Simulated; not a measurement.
# SnI₂O₆F₂: X-ray emission and the states behind it

SnI₂O₆F₂ (space group P2₁, No. 4), with a = 5.436 Å, b = 9.910 Å, c = 6.281 Å and β = 105.4°. Computed with r²SCAN (a plane-wave cutoff of 500 eV and 4 × 2 × 4 k-points); the density of states was taken on 8 × 4 × 6 k-points. Each emission line was made from the density of states around the emitting atom, broadened by 0.8 eV (Gaussian, full width), by the core hole's lifetime and by 0.05 eV more for each eV of depth, for the lifetime of the hole that is left in the band, without transition matrix elements; energies count from the valence-band top, not from the core level.

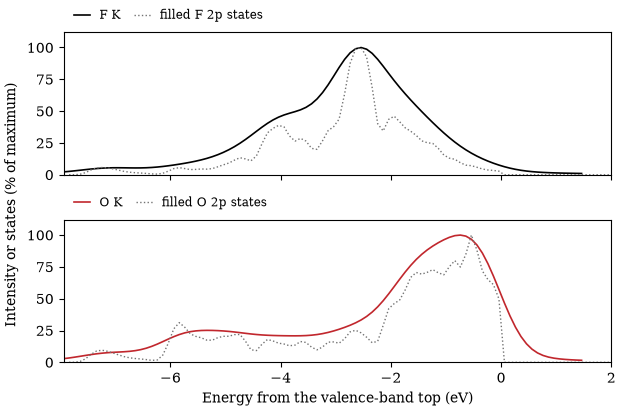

Maxima of at least 15 % of a line's height: F K at −2.6 eV; O K at −5.3 eV (25 %) and −0.8 eV (100 %). Each line shows only some of the states around its own atom: F K the p states of F; O K the p states of O.

The run has no spin–orbit coupling, which matters for I.

Run time: 6.7 min on 4 threads of Arm Neoverse V2, shared host (SCF, bands and DOS, r2SCAN, SnI2O6F2, 22 atoms, k-mesh 4×2×4, cutoff 500 eV, dense mesh 8×4×6).
